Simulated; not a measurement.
**C2H9N3: reading failed and doubtful runs**

Aim: try 3 inputs for C2H9N3 as typed, read how each ends, and find what has to change.

The runs use an electronic-structure code, Gaussian basis; the settings change from run to run.

**1. The relaxed structure**

An earlier PBE0-D4 in a triple-zeta def2 set relaxation fixed the geometry.

SMILES `CNC(N)N`, 14 atoms, charge 0, spin multiplicity 1.

Atoms are counted from 1 here; the program's logs count them from 0.

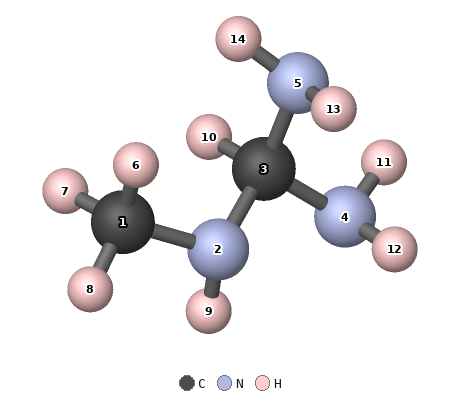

The geometry (carbon dark grey, nitrogen light blue, hydrogen pink); atoms are numbered from 1 in the order of the file.

**2. Try 1**

in.yaml

```yaml
crystal:
  periodic: [false, false, false]
  atoms:
    - {symbol: C, position_ang: [-0.546662, 0.725634, 1.673292]}
    - {symbol: N, position_ang: [-0.254711, -0.335420, 0.714470]}
    - {symbol: C, position_ang: [0.004271, -0.081837, -0.753058]}
    - {symbol: N, position_ang: [-0.140874, -1.535600, -1.296010]}
    - {symbol: N, position_ang: [1.070690, 0.516399, -0.856628]}
    - {symbol: H, position_ang: [0.386658, 1.318724, 1.646807]}
    - {symbol: H, position_ang: [-1.241497, 1.185552, 1.394327]}
    - {symbol: H, position_ang: [-0.556995, 0.368494, 2.781897]}
    - {symbol: H, position_ang: [-0.770771, -1.188329, 0.742799]}
    - {symbol: H, position_ang: [-0.912184, 0.336370, -0.970574]}
    - {symbol: H, position_ang: [0.026094, -1.339479, -2.294859]}
    - {symbol: H, position_ang: [0.622978, -2.063822, -1.016017]}
    - {symbol: H, position_ang: [1.716599, 0.236264, -0.355643]}
    - {symbol: H, position_ang: [0.874858, 1.679571, -0.599971]}
basis:
  gaussian: {orbitals: def2-TZVPD}
total_charge: 1
magnetization: {spin_polarized: true, initial_magnetization: 1}
hamiltonian: {xc: {name: wPBEh}}
relax: {f_tol: 0.001, max_steps: 2}
output: {forces: true}
```

Started as:

```bash
$ dft run in.yaml --threads 4 --pin off --events-out ev --progress --plain --max-ram 10444MiB
```

The program printed:

```text
Functional definition: wPBEh
  name "wPBEh"
  cite "Heyd, Scuseria & Ernzerhof, J. Chem. Phys. 118, 8207 (2003) doi:10.1063/1.1564060"
  cite "Krukau, Vydrov, Izmaylov & Scuseria, J. Chem. Phys. 125, 224106 (2006) doi:10.1063/1.2404663"
  cite "Heyd & Scuseria, J. Chem. Phys. 120, 7274 (2004) doi:10.1063/1.1668634"
  cite "Ernzerhof & Perdew, J. Chem. Phys. 109, 3313 (1998) doi:10.1063/1.476928"
  cite "Perdew, Burke & Ernzerhof, Phys. Rev. Lett. 77, 3865 (1996) doi:10.1103/PhysRevLett.77.3865"
  parent pbe
  parameter a = 0.25
  parameter omega = 0.11/bohr
  exchange = wpbe_x - a*pbe_x_sr(omega) + a*exact_x_sr(omega)
  correlation = pbe_c
1344 factors; their error is unknown
216 factors; integrals over basis functions are off by at most 1.8e-7 eV
mean field evaluation 1: about -6653.7361 eV, gradient 7.0e1 eV
mean field evaluation 2: about -6631.1969 eV, gradient 9.4e1 eV
mean field evaluation 4: about -6672.9644 eV, gradient 1.0e1 eV
mean field evaluation 8: about -6673.4691 eV, gradient 5.9e-1 eV
mean field evaluation 16: about -6673.4487 eV, gradient 5.1e-3 eV
mean field evaluation 32: about -6673.1344 eV, gradient 2.1e0 eV
mean field -6673.44864871 eV, -245.2447144141 hartree, gradient 2.7e-5 eV, S^2 0.754855; 3 other end points of the search recorded, 0 dependent functions left out
the calculation of the forces begins
reference -6673.44869475 eV, -245.2447161061 hartree; 21, 20 occupied and 245, 246 virtual orbitals, 1344 factors
relax step   1: F+E_penalty+E_count = -6673.44864871 eV  Δ(F+E_penalty+E_count) = +0.000e0 eV  max|allowed force component| = 1.377e1 eV/Å  Δτ_max = 0.0000 Å  (73 SCF iters, accepted)
these checks for a lower state are left out or cut short: starts, cluster_reference, orbital_swaps, neighbouring_geometries, increment
1344 factors; their error is unknown
216 factors; integrals over basis functions are off by at most 1.8e-7 eV
mean field -6677.35846866 eV, -245.3883976470 hartree, gradient 2.0e-5 eV, S^2 0.755341; 0 other end points of the search recorded, 0 dependent functions left out
the calculation of the forces begins
reference -6677.35851493 eV, -245.3883993475 hartree; 21, 20 occupied and 245, 246 virtual orbitals, 1344 factors
relax step   2: F+E_penalty+E_count = -6677.35846866 eV  Δ(F+E_penalty+E_count) = -3.910e0 eV  max|allowed force component| = 4.800e0 eV/Å  Δτ_max = 0.1948 Å  (49 SCF iters, accepted)
Error: geometry relaxation did not converge after 2 steps: max|allowed force component| = 4.80e0 eV/Å (threshold 1.0e-3). Raise `relax.max_steps` over both its present limit and 2, loosen `relax.f_tol`, or start from a geometry closer to equilibrium. Where this run's directory can be resumed (`checkpoint.write`), a resume goes on for up to `relax.max_steps` more
```

Run time: 20 s. Hardware: 4 threads of Intel Xeon 6975P-C, shared host; peak memory 1.1 GiB.

Diagnosis: The run did not converge. The relaxation is allowed too few steps for its threshold. The start was also shaken off the relaxed geometry, so there is far to go. It also asks for charge 1 and multiplicity 2, another species or state than the molecule above. To mend it, raise relax.max_steps, and set charge and spin to those of the species named.

**3. Try 2**

in.yaml

```yaml
crystal:
  periodic: [false, false, false]
  atoms:
    - {symbol: C, position_ang: [-0.493490, 0.676067, 1.574842]}
    - {symbol: N, position_ang: [-0.237711, -0.471360, 0.734764]}
    - {symbol: C, position_ang: [-0.108416, -0.169133, -0.677170]}
    - {symbol: N, position_ang: [-0.128113, -1.441379, -1.354394]}
    - {symbol: N, position_ang: [1.069336, 0.619235, -0.977328]}
    - {symbol: H, position_ang: [0.383621, 1.327252, 1.604035]}
    - {symbol: H, position_ang: [-1.353232, 1.285208, 1.248258]}
    - {symbol: H, position_ang: [-0.681811, 0.344046, 2.596965]}
    - {symbol: H, position_ang: [-0.976511, -1.156518, 0.835901]}
    - {symbol: H, position_ang: [-0.964689, 0.420024, -1.050591]}
    - {symbol: H, position_ang: [0.045786, -1.294698, -2.340799]}
    - {symbol: H, position_ang: [0.627425, -2.015024, -0.993543]}
    - {symbol: H, position_ang: [1.862023, 0.257838, -0.455779]}
    - {symbol: H, position_ang: [0.942883, 1.589243, -0.716161]}
basis:
  gaussian: {orbitals: def2-TZVPP}
hamiltonian: {xc: {name: TPSS}}
output: {forces: true}
```

Launched as before.

The program printed:

```text
Error: YAML parse error: error: line 20 column 19: hamiltonian.xc: no functional is named "TPSS"; the names, which are not case-sensitive, are SVWN5, SPW92, PBE, PBE0, PBEsol, revPBE, revPBE0, RPBE, rPW86-PBE, HSE06, wPBEh, LC-wPBE, HISS, HF, BLYP, B3LYP, B3LYP5, BHLYP, CAM-B3LYP, r2SCAN, r2SCANh, r2SCAN0, r2SCAN50, B97, wB97, wB97X, wB97X-V, B97M-V, wB97M-V, B2PLYP, B2GP-PLYP, PBE0-DH, PBE-QIDH
  --> <input>:20:19
   |
18 | basis:
19 |   gaussian: {orbitals: def2-TZVPP}
20 | hamiltonian: {xc: {name: TPSS}}
   |                   ^ hamiltonian.xc: no functional is named "TPSS"; the names, which are not case-sensitive, are SVWN5, SPW92, PBE, PBE0, PBEsol, revPBE, revPBE0, RPBE, rPW86-PBE, HSE06, wPBEh, LC-wPBE, HISS, HF, BLYP, B3LYP, B3LYP5, BHLYP, CAM-B3LYP, r2SCAN, r2SCANh, r2SCAN0, r2SCAN50, B97, wB97, wB97X, wB97X-V, B97M-V, wB97M-V, B2PLYP, B2GP-PLYP, PBE0-DH, PBE-QIDH
21 | output: {forces: true}
   |
```

It took 0.05 s on 4 threads of Intel Xeon 6975P-C, shared host.

What is wrong: The program refused the input. The method's name isn't one that the program takes here. To mend it, name a functional that the program knows.

**4. Try 3**

in.yaml

```yaml
crystal:
  periodic: [false, false, false]
  atoms:
    - {symbol: C, position_ang: [-0.622226, 0.693009, 1.614993]}
    - {symbol: N, position_ang: [-0.072840, -0.565106, 0.654178]}
    - {symbol: C, position_ang: [-0.231890, -0.054368, -0.735475]}
    - {symbol: N, position_ang: [-0.278459, -1.461246, -1.306780]}
    - {symbol: N, position_ang: [0.998658, 0.375909, -1.217768]}
    - {symbol: H, position_ang: [0.264030, 1.403248, 1.693760]}
    - {symbol: H, position_ang: [-1.261506, 1.249705, 1.227665]}
    - {symbol: H, position_ang: [-0.479295, 0.206926, 2.728855]}
    - {symbol: H, position_ang: [-0.874763, -1.262660, 0.677665]}
    - {symbol: H, position_ang: [-1.204585, 0.441055, -1.103110]}
    - {symbol: H, position_ang: [-0.062382, -1.212758, -2.497573]}
    - {symbol: H, position_ang: [0.554016, -2.156213, -0.962545]}
    - {symbol: H, position_ang: [1.743969, 0.357060, -0.558459]}
    - {symbol: H, position_ang: [0.942723, 1.573632, -0.746462]}
basis:
  gaussian: {orbitals: def2-TZVPP, final_grid: {core_spheres: 5, valence_spheres: 4, degree: 11}}
hamiltonian: {xc: {name: B2GP-PLYP}}
accuracy: high
relax: {f_tol: 0.0001, max_steps: 2}
output: {forces: true}
```

Same command.

The program printed:

```text
Functional definition: B2GP-PLYP
  name "B2GP-PLYP"
  cite "Karton, Tarnopolsky, Lamère, Schatz & Martin, J. Phys. Chem. A 112, 12868 (2008) doi:10.1021/jp801805p"
  cite "Becke, Phys. Rev. A 38, 3098 (1988) doi:10.1103/PhysRevA.38.3098"
  cite "Lee, Yang & Parr, Phys. Rev. B 37, 785 (1988) doi:10.1103/PhysRevB.37.785"
  parameter a = 0.65
  parameter c = 0.36
  exchange = (1 - a)*b88_x + a*exact_x
  correlation = (1 - c)*lyp_c + c*(mp2_os + mp2_ss)
5722 factors; integrals over basis functions are off by at most 2.1e-9 eV
mean field evaluation 1: about -6661.6304 eV, gradient 5.7e1 eV
mean field evaluation 2: about -6662.0914 eV, gradient 5.7e1 eV
mean field evaluation 4: about -6669.2336 eV, gradient 6.1e0 eV
mean field evaluation 8: about -6669.3462 eV, gradient 5.3e-1 eV
mean field evaluation 16: about -6669.3471 eV, gradient 9.5e-4 eV
mean field -6669.34708355 eV, -245.0939846746 hartree, gradient 4.8e-8 eV, S^2 0.000000; 0 other end points of the search recorded, 0 dependent functions left out
5 core orbitals not correlated: weight in the atoms' cores, before any rotation towards them, 1.000 or more for the frozen orbitals, at most 0.000 for the correlated occupied ones
reference -6669.34712250 eV, -245.0939861060 hartree; 16, 16 occupied and 260, 260 virtual orbitals, 5722 factors
second order -32.60257210 eV of doubles, -0.00000000 eV of singles
the calculation of the forces begins
relax step   1: F+E_penalty+E_count = -6681.08400950 eV  Δ(F+E_penalty+E_count) = +0.000e0 eV  max|allowed force component| = 1.085e1 eV/Å  Δτ_max = 0.0000 Å  (58 SCF iters, accepted)
these checks for a lower state are left out or cut short: starts, cluster_reference, orbital_swaps, neighbouring_geometries, increment
5754 factors; integrals over basis functions are off by at most 3.3e-9 eV
mean field evaluation 32: about -6673.8967 eV, gradient 1.4e0 eV
mean field -6674.31031044 eV, -245.2763798988 hartree, gradient 8.4e-8 eV, S^2 0.000000; 0 other end points of the search recorded, 0 dependent functions left out
5 core orbitals not correlated: weight in the atoms' cores, before any rotation towards them, 1.000 or more for the frozen orbitals, at most 0.000 for the correlated occupied ones
reference -6674.31034656 eV, -245.2763812260 hartree; 16, 16 occupied and 260, 260 virtual orbitals, 5754 factors
second order -31.53187142 eV of doubles, -0.00000000 eV of singles
the calculation of the forces begins
relax step   2: F+E_penalty+E_count = -6685.66178416 eV  Δ(F+E_penalty+E_count) = -4.578e0 eV  max|allowed force component| = 3.329e0 eV/Å  Δτ_max = 0.2000 Å  (61 SCF iters, accepted)
Error: geometry relaxation did not converge after 2 steps: max|allowed force component| = 3.33e0 eV/Å (threshold 1.0e-4). Raise `relax.max_steps` over both its present limit and 2, loosen `relax.f_tol`, or start from a geometry closer to equilibrium. Where this run's directory can be resumed (`checkpoint.write`), a resume goes on for up to `relax.max_steps` more
```

Run time: 83 s. Hardware: 4 threads of Intel Xeon 6975P-C, shared host; peak memory 3.1 GiB.

Diagnosis: It stopped unconverged. The relaxation is allowed too few steps for its threshold. The start was also shaken off the relaxed geometry, so there is far to go. Fix: raise relax.max_steps.

**5. Summary**

```
try                 level          ended                                                      cause    time
  1      wPBEh/def2-TZVPD  not converged  the relaxation is allowed too few steps for its threshold    20 s
  2       TPSS/def2-TZVPP        refused    the method's name isn't one that the program takes here  0.05 s
  3  B2GP-PLYP/def2-TZVPP  not converged  the relaxation is allowed too few steps for its threshold    83 s
```

**Reading.** 2 not converged, 1 refused. A refusal costs next to no computing time.
